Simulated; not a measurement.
# V_Ga-H (0) in a 80-atom cell of Ga2O3 (R-3c), part 2 of 2

Wanted: the geometry of V_Ga-H at charge 0 in Ga2O3 (R-3c), and the states that it brings. We take a cell of 80 host atoms with 1 Ga taken out and 1 H put in.

Plane-wave PAW DFT, PBEsol; relaxation and single points of a defect supercell.

So far: Set-up; Geometry, PBEsol.

**2. Geometry, PBEsol (continued)**

Level of this step: plane-wave PAW DFT, PBEsol; relaxation of all atoms of a defect supercell; PAW set soft_1.

The steps of the relaxation:

| step | energy less that of the first step (eV) | largest force component (eV/Å) |
| --- | --- | --- |
| 1 | 0.0000 | 2.2149 |
| 2 | -1.4410 | 1.3597 |
| 3 | -1.9377 | 2.7385 |
| 4 | -2.1291 | 0.1585 |
| 5 | -2.1405 | 0.1137 |
| 6 | -2.1479 | 0.0753 |
| 7 | -2.1489 | 0.0256 |
| 8 | -2.1490 | 0.0154 |

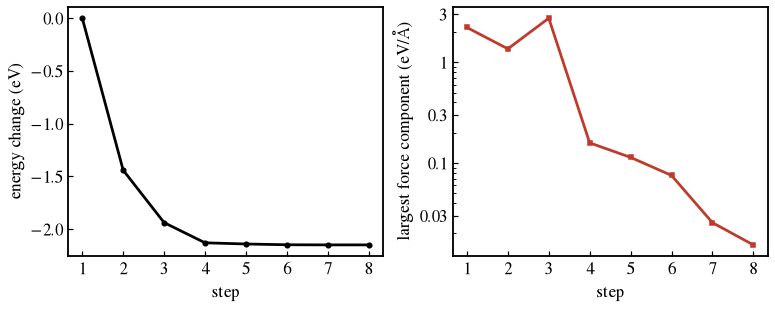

Energy and largest force along the relaxation.

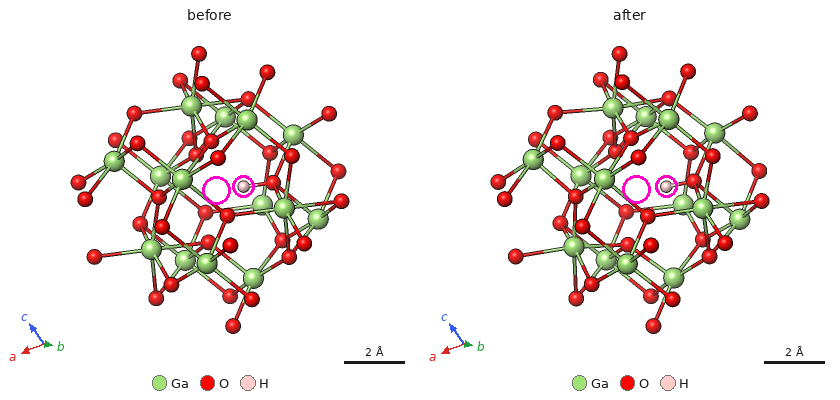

Before and after: the atoms that start within 5 Å of the centre. H80, which moves most, is ringed if it is among them. A ring with no atom in it marks the empty centre.

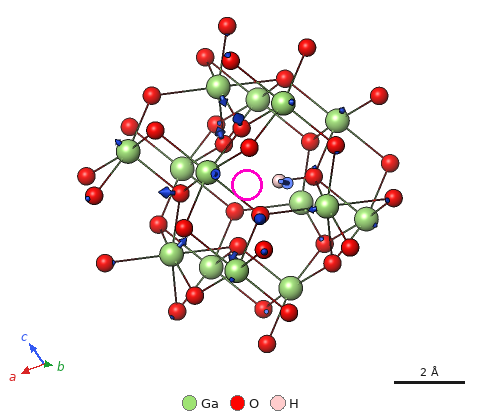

Displacements in the relaxation from the typed sites near the centre, exaggerated, the mean shift taken out; the longest in the cell stands for 0.35 Å. A ring marks the centre wherever it is empty.

The atoms that moved most (Å, from the sites as typed, ahead of the random displacement, the mean shift of all atoms taken out):

| atom | dx | dy | dz | length |
| --- | --- | --- | --- | --- |
| H80 | 0.064 | -0.046 | -0.343 | 0.352 |
| O60 | 0.081 | -0.014 | 0.131 | 0.155 |
| O39 | -0.041 | -0.063 | 0.135 | 0.155 |
| O68 | -0.034 | 0.067 | 0.118 | 0.140 |
| O57 | 0.025 | -0.109 | -0.030 | 0.116 |
| Ga73 | -0.013 | 0.001 | -0.114 | 0.115 |
| O66 | 0.079 | 0.069 | -0.035 | 0.111 |
| Ga41 | -0.082 | -0.058 | -0.021 | 0.103 |

The largest force component ends at 0.0154 eV/Å, within the tolerance of 0.02 eV/Å. The energy fell by 2.15 eV, counted from the randomly displaced start.

Neighbours of the ideal centre at the end:

| atom | distance (Å) |
| --- | --- |
| H80 | 1.072 |
| O35 | 1.944 |
| O66 | 2.032 |
| O57 | 2.042 |
| O68 | 2.215 |
| O60 | 2.224 |
| O39 | 2.230 |
| Ga73 | 2.732 |

Neighbours of the added atoms: H80: O35 0.99, O57 2.31, O66 2.37 Å.

**3. Levels and charges at this geometry**

Defect states can disperse in a cell of this size, so the energy is taken again at a 2×2×2 shifted mesh, on the relaxed structure. This run also reports how far each state near the gap is spread, and the spin density at the nuclei.

The sampling is now a 2×2×2 shifted mesh.

Contents of q0_M2.point/input.yaml:

```yaml
crystal:
  checkpoint: "../q0_M2.relax.run"
  host: checkpoint
basis:
  ecutwfc: 420
  xc_grid: 2
hamiltonian:
  xc: pbesol
  pseudopotentials: { kind: paw, paw: { folder: soft_1 }, xc_functional: pbe }
kpoints:
  mp_grid: { grid: [2, 2, 2], shift: [0.5, 0.5, 0.5] }
magnetization:
  spin_polarized: true
  initial_magnetization: 2
  spin_locking: { lock_magnetization: hard }
scf:
  occupations: { method: fermi_dirac, width: 0.01 }
  max_iter: 80
output:
  forces: true
  eigenvalues: true
  charged_corrections:
    epsilon: [4.48, 4.48, 4.34]
    static_epsilon: [13.08, 13.08, 18.82]
    defect_position: [0.572138, 0.572138, 0.572138]
  eigenstates: { localisation: true }
  populations: true
  efg: {}
  band_densities: [{ bands: [v1, v1] }, { bands: [c1, c1] }]
  write_density: true
  write_potential: true
  volumetric_format: npy
  elf: true
checkpoint:
  read: "../q0_M2.relax.run"
  write: "../q0_M2.point.run"
  compress: false
  write_wavefunctions: false
  write_every: 100000
```

On the command line:

```
$ dft run input.yaml --threads 4 --pin off --max-ram 15073MiB --backend cpu --events-out ev --progress --plain --runs-dir out
```

Numbers of over 12 decimals in the logs are rounded to 6 here.

The log of the run:

```text
[...]
crystal.checkpoint: the structure is that of <dir>, a `relax` run, at its step 8: its result, under pbesol at a charge of 0 e; 80 atoms read, 0 with a starting moment; crystal.structure_sha256 for this input is
[...]
Crystal: 80 atoms, lattice volume = 776.784 Å³
Basis set: ecut = 420 eV, 15215 PW (Γ), exchange–correlation on 144×144×144 points (8 copies of the dense FFT grid, shifted against one another)
Bands: 427, of which v1, the nominal top of the filled ones, is band 346 counted from 1 (345 counted from 0)
Symmetry: 1 space group operations
[...]
k-points: 4 of 8 (time reversal used)
[...]
Stability of the state it starts from, as read at its close in the collinear treatment: not read negative (Ritz values of 1 − χ₀K, real part plus size of imaginary part, from 1.0 to 1.1, by its mixing steps under no symmetry); [...]
Starting moments: Σ|m| = 2 μB on 80 of 80 sites; this step starts from the density that it was given
[...]
iter 1 solved again at ethr=2.77e-5 eV; its pass at ethr=3.10e-3 eV (dr2=1.92e-1 eV) is discarded
SCF iter   1: F=—  HF=-143000.305700 eV  |F-HF|=—  |Δ(HF+E_count)|=         —  Δρ=4.29e-3 (↑4.82e-4 ↓4.29e-3)  dr2=1.90e-1  dr2_m=3.26e-2  M=2.000 μB ∫|m|=2.204 μB  β_m=0.30  ethr=2.77e-5  ⟨swp⟩=6.0  Hψ=17815  notcnv=0  defer=2
[...]
spin=Collinear: Kerker preconditioning applied to the charge; magnetization (m = ρ↑ − ρ↓) channel mixes plain (no charge-response kernel on spin).
SCF iter   2: F=—  HF=-143000.303088 eV  |F-HF|=—  |Δ(HF+E_count)|=   2.61e-3  Δρ=2.71e-3 (↑6.94e-4 ↓2.71e-3)  dr2=7.63e-2  dr2_m=1.00e-2  M=2.000 μB ∫|m|=2.204 μB  β_m=0.25  ethr=2.75e-5  ⟨swp⟩=2.4  Hψ=4161  notcnv=0  defer=1
[...]
SCF iter  19: F=-143000.297801 eV  HF=-143000.297801 eV  |F-HF|=1.02e-9  |Δ(HF+E_count)|=  2.91e-10  Δρ=3.34e-7 (↑8.62e-8 ↓3.34e-7)  dr2=1.39e-9  dr2_m=1.67e-10  M=2.000 μB ∫|m|=2.202 μB  ethr=1.49e-12  ⟨swp⟩=6.1  Hψ=14947  notcnv=0
SCF 1 converged in 19 iterations: F = -143000.297801 eV  dr2 = 1.39e-9
[...]
SCF converged after 19 iterations
[...]
Magnetization: 2.0000 μB (347.0000 up, 345.0000 down)
Absolute magnetization: 2.1990 μB (∫|ρ↑−ρ↓|, with the PAW one-centre terms)
[...]
Per-site moments (μB) at R_I (Å): [(1.4006773148255757e-5, 0.796210), (0.000164871, 0.794102), (-7.693001672786617e-6, 0.793733), [... 77 left out ...]
Free energy (F): -143000.297801 eV
[...]
Internal energy: -143000.291196 eV  (E = F + TS)
E sigma→0 (E₀):  -143000.294499 eV
Entropy (-TS):   -0.006604 eV (-0.083 meV/atom)
Fermi energy:    8.741692 (↑ 10.208210, ↓ 8.741692) eV
[...]
--- Forces (eV/Å), atoms counted from 1 ---
  atom   1  Ga     0.00039981    -0.00245371    -0.00407801
  atom   2  Ga    -0.00771753     0.00215101    -0.00397432
  [... 8 atoms left out ...]
  atom  11  Ga     0.03776496     0.03326850    -0.05128719
  [... 23 atoms left out ...]
  atom  35  O     -0.04387128     0.03438387     0.00244588
  [... 3 atoms left out ...]
  atom  39  O     -0.01142820     0.01993145    -0.03625850
  [... 1 atom left out ...]
  atom  41  Ga    -0.04512761    -0.00967068    -0.01131775
  [... 15 atoms left out ...]
  atom  57  O     -0.03165171    -0.00534958     0.02808922
  [... 2 atoms left out ...]
  atom  60  O      0.00224264     0.02933040    -0.02768001
  [... 5 atoms left out ...]
  atom  66  O     -0.00899424     0.02375311     0.00340699
  [... 1 atom left out ...]
  atom  68  O     -0.00559098    -0.01600805    -0.02538283
  [... 4 atoms left out ...]
  atom  73  Ga     0.05279991    -0.01951272    -0.04850984
  [... 6 atoms left out ...]
  atom  80  H      0.05599281    -0.01441914     0.00480684
  max |Σ_I F_I| component: 7.62e-6 eV/Å
--- PAW observables at the nuclei: V_zz in 10²¹ V/m², potentials from the cell's mean, atoms counted from 1 ---
  [... 20 lines on atoms farther from the defect left out ...]
  atom  11  Ga V_zz =    +1.977548   η = 0.7556   by run symmetry: allowed
            electrostatic potential = -4134.392844 V   contact ρ = 191119.946035 e/Å³   contact ρ_s (e/Å³): all electrons -0.405586, valence -0.398485
  [... 46 lines on atoms farther from the defect left out ...]
  atom  35  O  V_zz =    +9.006882   η = 0.7552   by run symmetry: allowed
[...]
atom  39  O  V_zz =    -4.656575   η = 0.6089   by run symmetry: allowed
[...]
atom  41  Ga V_zz =    +1.860782   η = 0.5220   by run symmetry: allowed
[...]
atom  57  O  V_zz =    -5.678790   η = 0.5536   by run symmetry: allowed
[...]
atom  60  O  V_zz =    -2.246691   η = 0.8957   by run symmetry: allowed
[...]
atom  66  O  V_zz =    -4.402789   η = 0.1213   by run symmetry: allowed
[...]
atom  68  O  V_zz =    -4.834958   η = 0.7784   by run symmetry: allowed
[...]
atom  73  Ga V_zz =    +1.261631   η = 0.1960   by run symmetry: allowed
[...]
atom  80  H  V_zz =    +3.585298   η = 0.0448   by run symmetry: allowed
[...]
--- Band table (eV; the first three rows and the last of 8) ---
[...]
[... further k-points left out ...]
--- Löwdin populations: 80 sites ---
  site symbol       q [e]    m [muB]
     0     Ga     11.9806    -0.0017
     1     Ga     11.9784    -0.0012
  [... 8 atoms left out ...]
    10     Ga     11.9747    -0.0120
  [... 23 atoms left out ...]
    34      O      6.5877     0.0064
  [... 3 atoms left out ...]
    38      O      6.5909     0.2123
  [... 1 atom left out ...]
    40     Ga     11.9724    -0.0135
  [... 15 atoms left out ...]
    56      O      6.5612     0.3358
  [... 2 atoms left out ...]
    59      O      6.5447     0.3129
  [... 5 atoms left out ...]
    65      O      6.5751     0.2942
  [... 1 atom left out ...]
    67      O      6.6026     0.1804
  [... 4 atoms left out ...]
    72     Ga     11.9768    -0.0123
  [... 6 atoms left out ...]
    79      H      0.5902    -0.0019
  spilling = 0.002525 (of n_electrons = 692.000000)
--- Band densities, each state counted as filled ---
  window                                       electrons  max residual (eV)  cut levels
  bands: [v1, v1]                    1.000000 + 1.000000             3.2e-7           0
  bands: [c1, c1]                    1.000000 + 1.000000             9.0e-5           0
```

Wall time 7.9 min (4 threads of Arm Neoverse V1, shared host); peak memory 6.3 GiB; 31 min of CPU time.

Reading the cycles: dr2 is the Hartree energy of the density residual (eV), the measure of convergence; HF is the Harris–Foulkes estimate of the energy, which meets the free energy F at convergence.

Under PBEsol at a 2×2×2 shifted mesh the largest force component on this structure is 0.09 eV/Å.

States next to the filling edge at the first k-point, on the run's own zero (eigenstates.tsv). The participation number counts the atoms that a state is spread over, of 80; bands count from 0.

| spin | band | energy (eV) | occupation | participation | largest share on | share |
| --- | --- | --- | --- | --- | --- | --- |
| down | 339 | 8.437 | 1.00 | 37.3 | O79 | 0.06 |
| down | 340 | 8.462 | 1.00 | 36.6 | O59 | 0.05 |
| down | 341 | 8.492 | 1.00 | 37.3 | O75 | 0.05 |
| down | 342 | 8.541 | 1.00 | 18.8 | O57 | 0.15 |
| down | 343 | 8.681 | 1.00 | 13.7 | O39 | 0.19 |
| down | 344 | 8.726 | 0.83 | 9.2 | O68 | 0.28 |
| down | 345 | 8.757 | 0.17 | 7.5 | O60 | 0.30 |
| down | 346 | 8.908 | 0.00 | 7.7 | O57 | 0.24 |
| down | 347 | 11.898 | 0.00 | 78.9 | Ga3 | 0.02 |
| down | 348 | 13.699 | 0.00 | 78.8 | Ga2 | 0.02 |
| down | 349 | 14.774 | 0.00 | 54.8 | Ga21 | 0.05 |
| up | 341 | 8.400 | 1.00 | 35.1 | O79 | 0.08 |
| up | 342 | 8.415 | 1.00 | 37.9 | O59 | 0.06 |
| up | 343 | 8.427 | 1.00 | 36.5 | O74 | 0.06 |
| up | 344 | 8.445 | 1.00 | 35.9 | O75 | 0.07 |
| up | 345 | 8.469 | 1.00 | 27.4 | O39 | 0.12 |
| up | 346 | 8.496 | 1.00 | 13.3 | O68 | 0.23 |
| up | 347 | 11.870 | 0.00 | 78.8 | Ga3 | 0.02 |
| up | 348 | 13.670 | 0.00 | 78.9 | Ga2 | 0.02 |
| up | 349 | 14.757 | 0.00 | 56.2 | Ga21 | 0.05 |
| up | 350 | 14.776 | 0.00 | 59.5 | Ga14 | 0.04 |
| up | 351 | 14.800 | 0.00 | 52.0 | Ga3 | 0.05 |

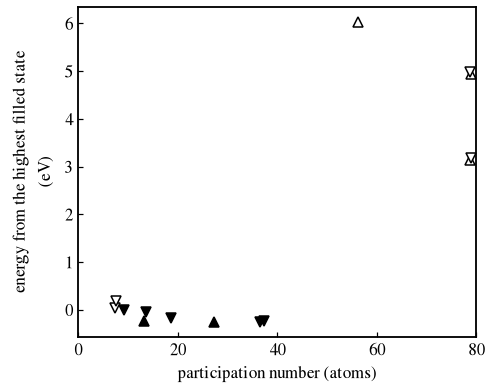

States next to the filling edge at the first k-point: energy against spread. Filled marks are occupied, open marks empty; triangles up and down are the spins.

Löwdin populations of the atoms near the centre, and their excess over far atoms of the same element, which can also hold differences between inequivalent host sites (the log counts sites from 0):

| atom | distance from the centre (Å) | electrons | excess |
| --- | --- | --- | --- |
| H80 | 1.07 | 0.590 | - |
| O35 | 1.94 | 6.588 | -0.053 |
| O66 | 2.03 | 6.575 | -0.065 |
| O57 | 2.04 | 6.561 | -0.079 |
| O68 | 2.21 | 6.603 | -0.038 |
| O60 | 2.22 | 6.545 | -0.096 |
| O39 | 2.23 | 6.591 | -0.049 |
| Ga73 | 2.73 | 11.977 | -0.002 |

The largest moments in the atoms' spheres: O57 0.28, O60 0.26, O66 0.24, O39 0.17, O68 0.15, O5 0.10 μB.

Isotropic hyperfine couplings from the contact spin densities (Fermi contact term with core polarisation, no dipolar part), the largest:

| atom | isotope | distance from the centre (Å) | contact spin density (e/Å³) | A (MHz) |
| --- | --- | --- | --- | --- |
| Ga41 | 69Ga | 2.84 | -0.437 | -34.9 |
| Ga11 | 69Ga | 2.86 | -0.406 | -32.3 |
| Ga12 | 69Ga | 3.66 | -0.394 | -31.4 |
| Ga73 | 69Ga | 2.73 | -0.363 | -28.9 |
| Ga4 | 69Ga | 6.00 | -0.337 | -26.9 |
| Ga52 | 69Ga | 3.71 | -0.322 | -25.7 |
| Ga42 | 69Ga | 3.65 | -0.314 | -25.0 |
| Ga54 | 69Ga | 3.31 | -0.301 | -24.0 |
| Ga64 | 69Ga | 3.31 | -0.290 | -23.1 |
| Ga32 | 69Ga | 3.70 | -0.265 | -21.1 |

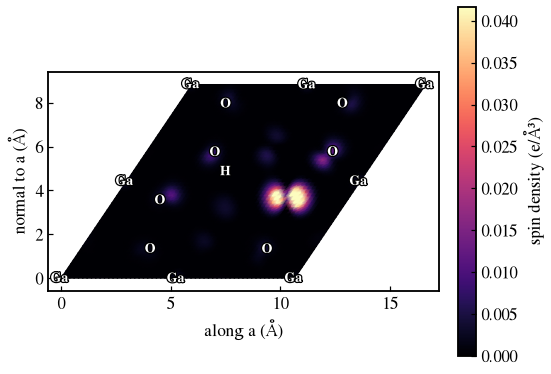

Spin density in the ab plane at fractional z = 0.572, through the centre, with atoms of Ga and O and H within 0.45 Å of it.

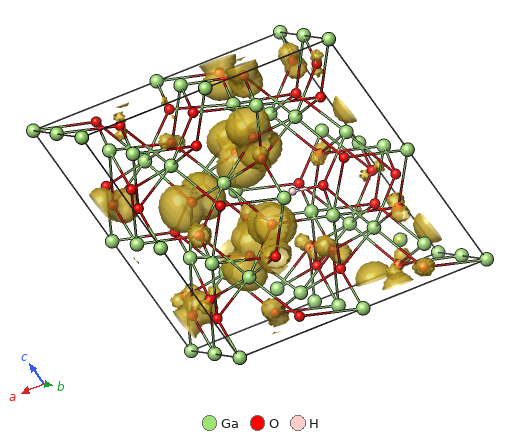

Surface of spin density = 0.016 e/Å³, which holds about 70 % of the integral of its size. Bonds to atoms that aren't drawn are left out.

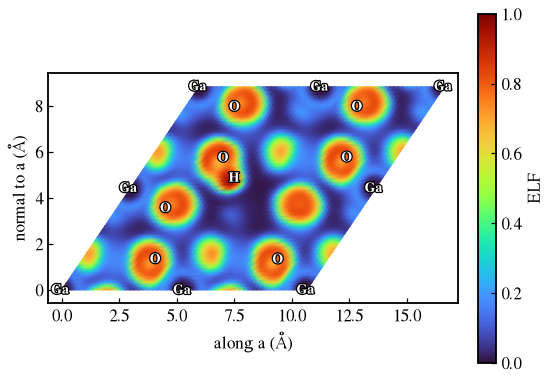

ELF in the ab plane at fractional z = 0.572, through the centre, with atoms of Ga and O and H within 0.45 Å of it. It is the smooth field of the valence electrons, not physical close to the nuclei.

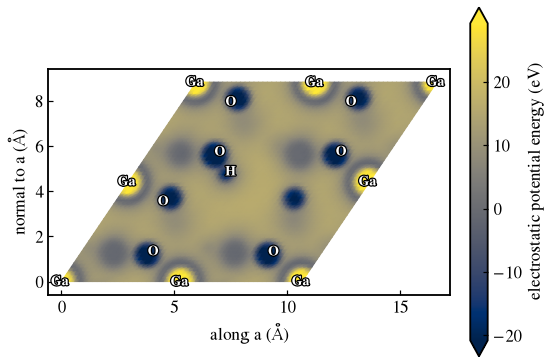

Electrostatic potential energy in the ab plane at fractional z = 0.572, through the centre, with atoms of Ga and O and H within 0.45 Å of it. With pseudopotentials it is smooth inside the atoms' cores, unlike the true potential.

From the caveats of place-levels on the PBEsol run of this state at a 2×2×2 shifted mesh, each cut to its opening words:

- charge 0 (2 μB): its displacements don't fall off away from the defect: farther atoms stand 0.016 Å off the host's places

**4. What came out**

| Quantity | Value |
| --- | --- |
| charge | 0 |
| total moment | 2.00 μB, locked in the input |
| energy gained in the first finished relaxation of this state as set up | 2.15 eV, from the start as set up |
| largest displacement from the places given at the start | 0.35 Å |
| atoms nearest to the centre | H 1.07, O 1.94, O 2.03, O 2.04, O 2.21, O 2.22, O 2.23 Å |
| states at the filling edge | filled in part |
| largest moment in an atom's sphere | 0.28 μB on O57; 1 other comes within a tenth of that |

What this shows: At charge 0 the cell relaxes by 2.15 eV from its start (a figure that depends in part on that start) in its first finished relaxation; after the last one (PBEsol) atoms stand up to 0.35 Å from the places given at the start. place-levels (PBEsol) holds charge 0 at 2 μB (lowest) and 0 μB (0.14 eV over the lowest), and puts (+1/0) at -0.07 eV and (0/−1) at 0.32 eV above the valence top, with a gap of 2.70 eV. The energy fell by 2.149 eV from the randomly displaced start; against the sites as typed, H80 ends farthest off, by 0.35 Å, once the mean shift is taken out. Under PBEsol at a 2×2×2 shifted mesh, some levels at the filling edge are filled in part, under a smearing of 0.01 eV. Limits: PBEsol makes the gap too small and tends to spread out bound carriers.

[Logs are printed without paths, hosts, clocks, repeated set-up lines and the standing remarks that a program may print on its own settings, such as how far it seeks lower states.]

[Hosts, paths, dates, database ids (printed as entryN), source tags and the programs' standing remarks are cut or masked in the printed files.]

[A defect's name tells the site on which it was built; relaxed atoms can leave that site.]

[For some hosts the program warned that the k-mesh of the response run may be too coarse for force constants and the static dielectric constant; such warnings are not shown here.]
